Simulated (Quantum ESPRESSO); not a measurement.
The system is CaF2, space group Fm-3m.

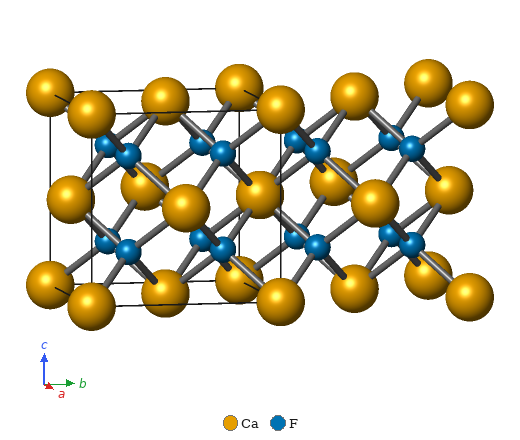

The structure (calcium orange, fluorine blue). 1×2×1 conventional cells are drawn. Some periodic images of atoms are drawn too.

Symmetry: Fm-3m, No. 225, cubic system. Conventional cell: a = 5.413 Å, b = 5.413 Å, c = 5.413 Å, α = 90.00°, β = 90.00°, γ = 90.00°. Nearest to Ca lie 8 F at 2.34 Å. Nearest to F lie 4 Ca at 2.34 Å. Farther neighbours and most contacts between anions are not listed.

```xyz
3
Lattice="0.0000 2.7067 2.7067 2.7067 0.0000 2.7067 2.7067 2.7067 0.0000" Properties=species:S:1:pos:R:3 pbc="T T T"
Ca    0.0000    0.0000    0.0000
F     1.3533    1.3533    1.3533
F     4.0600    4.0600    4.0600
```

Computed with Quantum ESPRESSO 7.5: DFT LDA, scalar-relativistic, plane waves, GBRV ultrasoft pseudopotentials. Run with cutoff 45 Ry, 8×8×8 k-mesh, fixed occupations, response threshold 1.00e-18, field response on, q point (0, 0, 0). The q-mesh is coarse, and the expansion can converge slowly with it.

Question: Predict the Born charge (rows field, columns displacement), before the sum rule.

Neutrality makes the Born charges add up to zero. The most electronegative element, F, alone carries negative charge. Symmetry leaves 2 kinds of site among the 3 atoms, and equivalent atoms share their principal values. Mean Born charge (rows field, columns displacement), before the sum rule: Ca1 2.37, F2 -1.18 e.

Born charge (rows field, columns displacement), before the sum rule (e), principal values of the symmetric part by kind of site:

```tsv
atom	atoms with these values	low	middle	high	mean
Ca1	1	2.37	2.37	2.37	2.37
F2	2	-1.18	-1.18	-1.18	-1.18
```

In full for Ca1:

```
2.37 0.00 0.00
0.00 2.37 0.00
0.00 0.00 2.37
```

Wall times in the study that this comes from, which may hold more runs than are used here (LDA, CaF2, cutoff 45 Ry), on shared hosts:

| program | run | atoms | k-mesh | supercell | hardware | runs | wall time |
| --- | --- | --- | --- | --- | --- | --- | --- |
| Quantum ESPRESSO's pw.x | SCF | 3 | 6×6×6 | – | 8 MPI ranks of Intel Xeon at 2.70GHz | 1 | 3.4 s |
| Quantum ESPRESSO's pw.x | cell relaxation | 3 | 8×8×8 | – | 8 MPI ranks of Intel Xeon at 2.70GHz | 1 | 16 s |
| Quantum ESPRESSO's pw.x | SCF | 3 | 8×8×8 | – | 8 MPI ranks of Intel Xeon at 2.70GHz | 6 | 3.7 to 5.5 s each |
| Quantum ESPRESSO's ph.x | phonons by linear response | 3 | 8×8×8 | – | 8 MPI ranks of Intel Xeon at 2.70GHz | 6 | 41 to 71 s each |
| Quantum ESPRESSO's pw.x | SCF | 24 in the unit cell | 3×3×3 | 2×2×2 | 4 MPI ranks of Intel Xeon at 2.70GHz | 7 | 99 s to 3.7 min each |

Each time is that of one step. Some steps read the files of earlier runs, which need not all be listed here.

[Logs are printed without paths, hosts, clocks, repeated set-up lines and the standing remarks that a program may print on its own settings, such as how far it seeks lower states.]

[Hosts, paths, dates, database ids (printed as entryN), source tags and the programs' standing remarks are cut or masked in the printed files.]

[A step with changed settings may run another functional than the one named; its input shows which.]
